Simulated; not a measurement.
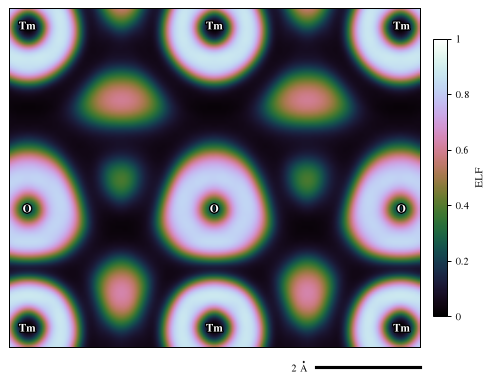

Figure. Tm2O3. ELF on the (010) plane of the conventional cell.

Space group P-3m1; a generated structure, not necessarily the stable one; computed without spin polarisation; no Hubbard U on the f states and no spin–orbit coupling.

Theory: DFT PBE, scalar-relativistic, plane waves, PAW; 4f electrons in the core of a trivalent norm-conserving potential.

Interpret the plot.

- The section cuts through Tm and O sites.
- Tm–O (2.29 Å): the ELF peaks at about 0.85 in the valence shell of O, 0.6 Å from its nucleus, and drops to about 0.10 between the two atoms: no localised pair shows between them.
- The features right at Tm lie inside the core regions, where the map follows smoothed inner orbitals and isn't to be read closely.

Metal or insulator at this level of theory?

It is gapped, with a Kohn–Sham gap of 4.2 eV on the k-point mesh, an upper bound to the gap of this method.

Run time: the PBE single point behind this (5 atoms in its input) needed 17 s (wall time) on one thread of Arm Neoverse V2, with a peak memory of 0.39 GiB. The host was shared, so the time is rough. The program was a development build.
